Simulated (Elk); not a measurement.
**Run report: GaSb, single-point calculation**

GaSb (F-43m, 2 atoms in the cell), computed with DFT, LDA (Perdew-Wang), all-electron APW+lo, Dirac cores, scalar-relativistic bands; ground state, no spin polarisation (Elk 11.2.3 (patched build)).

The structure derives from an entry of the Crystallography Open Database.

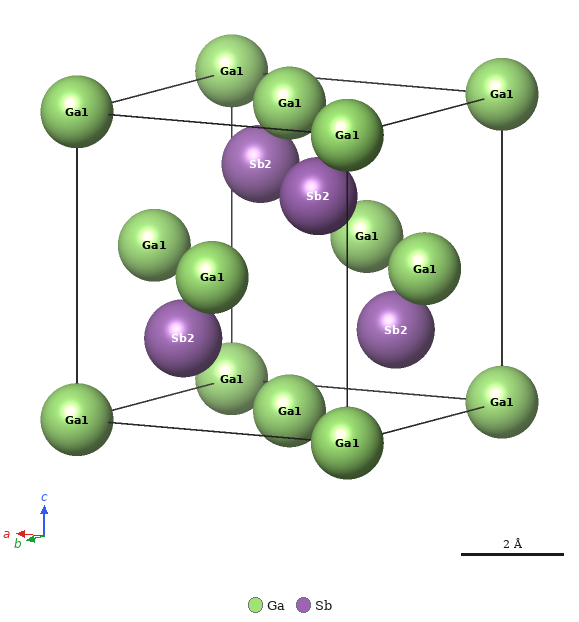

Fig. 1: The structure (spheres-only view of the cell 4 times as large as that of the calculation, set on its symmetry axes, seen at an oblique angle; atoms are numbered from 1 in the order of the input).

The input (elk.in):
```
tasks
  0

xctype
  3

rgkmax
  7.5

gmaxvr
  14.0

lmaxapw
  9

lmaxo
  7

lmaxi
  2

nrmtscf
  1.5

lradstp
  4

nempty
  5

epspot
  1e-06

epsengy
  0.0001

maxscl
  150

swidth
  0.001

sppath
  './'

avec
  0.00000000000 5.78067221523 5.78067221523
  5.78067221523 0.00000000000 5.78067221523
  5.78067221523 5.78067221523 0.00000000000

atoms
  2
  'Ga.in'
  1
  0.000000000000 0.000000000000 0.000000000000   0.000 0.000 0.000
  'Sb.in'
  1
  0.750000000000 0.750000000000 0.750000000000   0.000 0.000 0.000

ngridk
  6 6 6
```

Hardware: 1 thread of Arm Neoverse V1, 24 GiB of memory available, shared host.

Launched with:
```bash
OMP_NUM_THREADS=1 elk
```

Standard output:
```
┌─────────────────────────────────┐
│ Elk code version 11.2.3 started │
└─────────────────────────────────┘

┌──────────────────┐
│ Current task : 0 │
└──────────────────┘

Warning(gndstate): core states of species 1 leak from the muffin-tin :   0.2082187883E-02

Warning(gndstate): core states of species 2 leak from the muffin-tin :   0.2296583418E-02

┌──────────────────┐
│ Elk code stopped │
└──────────────────┘
```

INFO.OUT (set-up, first and last loops):
```
┌─────────────────────────┐
│ Elk code version 11.2.3 │
└─────────────────────────┘

All units are atomic (Hartree, Bohr, etc.)

┌─────────────────────────────────────────────────┐
│ Ground-state run starting from atomic densities │
└─────────────────────────────────────────────────┘

Lattice vectors :
   0.000000000       5.780672215       5.780672215
   5.780672215       0.000000000       5.780672215
   5.780672215       5.780672215       0.000000000

Reciprocal lattice vectors :
 -0.5434649357      0.5434649357      0.5434649357
  0.5434649357     -0.5434649357      0.5434649357
  0.5434649357      0.5434649357     -0.5434649357

Unit cell volume      :    386.3358655
Brillouin zone volume :   0.6420584667

Muffin-tin inner radius fraction :   0.1000000000E-01

Nuclei treated as point charges

Species : 1 (Ga)
 parameters loaded from : Ga.in
 name : gallium
 nuclear charge    :   -31.00000000
 electronic charge :    31.00000000
 atomic mass :    127097.2539
 muffin-tin radius :    2.210000000
 number of radial points in muffin-tin :    749
 inner part over the whole radius :   0.9742668142E-02
 number on inner part of muffin-tin    :    533
 approximate nuclear radius :   0.7562051033E-04
 number of mesh points to nuclear radius :    269
 atomic positions (lattice), magnetic fields (Cartesian) :
  1 :   0.00000000  0.00000000  0.00000000    0.00000000  0.00000000  0.00000000

Species : 2 (Sb)
 parameters loaded from : Sb.in
 name : antimony
 nuclear charge    :   -51.00000000
 electronic charge :    51.00000000
 atomic mass :    221954.9021
 muffin-tin radius :    2.400000000
 number of radial points in muffin-tin :    897
 inner part over the whole radius :   0.9307663637E-02
 number on inner part of muffin-tin    :    641
 approximate nuclear radius :   0.8886795689E-04
 number of mesh points to nuclear radius :    338
 atomic positions (lattice), magnetic fields (Cartesian) :
  1 :   0.75000000  0.75000000  0.75000000    0.00000000  0.00000000  0.00000000

Total number of atoms per unit cell :    2
Total muffin-tin volume :    103.1190550
 ratio of muffin-tin to unit cell volume :   0.2669155629

Spin treatment :
 spin-unpolarised

Number of Bravais lattice symmetries :   48
Number of crystal symmetries         :   24
Crystal has no inversion symmetry
Complex Hermitian eigensolver will be used

k-point grid :      6     6     6
k-point offset :    0.000000000       0.000000000       0.000000000
k-point set is reduced with full crystal symmetry group
Total number of k-points :       22

Muffin-tin radius times maximum |G+k| :    7.500000000
 using average radius
Maximum |G+k| for APW functions       :    3.253796095
Maximum (1/2)|G+k|²                   :    5.293594515
Maximum |G| for potential and density :    14.00000000
Constant for pseudocharge density :    8
 order of it for each species :   15  15
 order of it for pair densities of each species (exact exchange by exxq0 0: 16) :   10  12
Radial integration step length :    4

G-vector grid sizes :     40    40    40
Number of G-vectors :    17933

Maximum angular momentum used for
 APW functions            :    9
 outer part of muffin-tin :    7
 inner part of muffin-tin :    2

Total nuclear charge    :   -82.00000000
Total core charge       :    54.00000000
Total valence charge    :    28.00000000
Total excess charge     :    0.000000000
Total electronic charge :    82.00000000

Effective Wigner radius, rₛ :    1.039970105

Number of empty states         :     10
Total number of valence states :     25
Total number of core states    :     54

Third-order local-orbitals added for an l without core states : T
Total number of local-orbitals :     34

Exchange-correlation functional :      3     0     0
 Perdew-Wang/Ceperley-Alder, Phys. Rev. B 45, 13244 (1992)
 gradient requirement :    0
 local density approximation (LDA)

Smearing type :    3
 Fermi-Dirac
Smearing width :   0.1000000000E-02
Effective electronic temperature (K) :    315.7750248

Mixing type :    3
 Broyden mixing, J. Phys. A: Math. Gen. 17, L317 (1984)

Kohn-Sham potential initialised from atomic data

┌──────────────────────────────┐
│ Self-consistent loop started │
└──────────────────────────────┘

┌─────────────────┐
│ Loop number : 1 │
└─────────────────┘

Energies :
 Fermi                       :     0.84360519811124E-01
 sum of occupied eigenvalues :     -5046.6827841202
 electron kinetic            :      8811.2053775605
 core electron kinetic       :      8529.6223884774
 Coulomb                     :     -16993.061800897
 Coulomb potential           :     -13538.448523350
 nuclear-nuclear             :     -815.95182789028
 electron-nuclear            :     -18830.645077021
 Hartree                     :      2653.5351040146
 Madelung                    :     -10223.837539222
 xc potential                :     -319.43963833043
 exchange                    :     -230.32148392989
 correlation                 :     -7.6639676518320
 electron entropic           :    -0.19469326415086E-04
 total energy                :     -8419.8418943874

Charges :
 core                        :    54.00000000
 valence                     :    28.00000000
 interstitial                :    4.133216152
 muffin-tins (core leakage)
  species : 1 (Ga)
   atom 1                    :    29.26739322     (  0.2176345824E-02)
  species : 2 (Sb)
   atom 1                    :    48.59939063     (  0.2364934531E-02)
 total in muffin-tins        :    77.86678385
 total calculated charge     :    81.99533679
 total charge                :    82.00000000
 error                       :   0.4663213581E-02

[... loops left out ...]

┌──────────────────┐
│ Loop number : 15 │
└──────────────────┘

Energies :
 Fermi                       :     0.16716528032768
 sum of occupied eigenvalues :     -5041.1477607801
 electron kinetic            :      8812.9557714438
 core electron kinetic       :      8530.1214932439
 Coulomb                     :     -16994.401449178
 Coulomb potential           :     -13538.513530477
 nuclear-nuclear             :     -815.95182789028
 electron-nuclear            :     -18833.272444278
 Hartree                     :      2654.8228229903
 Madelung                    :     -10225.144683940
 xc potential                :     -315.59000174681
 exchange                    :     -230.39977515107
 correlation                 :     -7.6652084101801
 electron entropic           :    -0.17756164935274E-04
 total energy                :     -8419.5106790519

Charges :
 core                        :    54.00000000
 valence                     :    28.00000000
 interstitial                :    4.161192011
 muffin-tins (core leakage)
  species : 1 (Ga)
   atom 1                    :    29.28741466     (  0.2082187883E-02)
  species : 2 (Sb)
   atom 1                    :    48.55139333     (  0.2296583418E-02)
 total in muffin-tins        :    77.83880799
 total calculated charge     :    81.99550943
 total charge                :    82.00000000
 error                       :   0.4490568935E-02

┌──────────────────────────────┐
│ Self-consistent loop stopped │
└──────────────────────────────┘

Warning : core states of species 1 leak from the muffin-tin :   0.2082187883E-02

Warning : core states of species 2 leak from the muffin-tin :   0.2296583418E-02

Wrote STATE.OUT
```

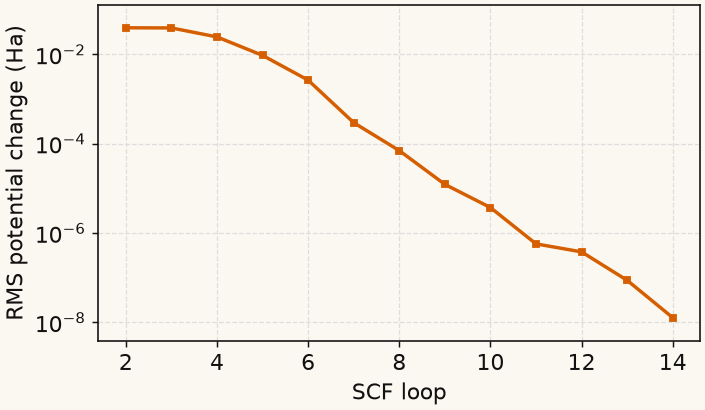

Fig. 2: Convergence of the self-consistent field: RMS potential change against the SCF loop. The residual falls at every step.

Key numbers:

```tsv
quantity	value
outcome	converged
space group (tolerance 0.01 Å)	F-43m (216)
total energy	−8419.510679 hartree
Fermi energy	0.167165 hartree
wall time	17 s
peak memory	0.08 GiB
```

Remarks:

Warnings of the run: core states of species 1 leak from the muffin-tin; core states of species 2 leak from the muffin-tin.
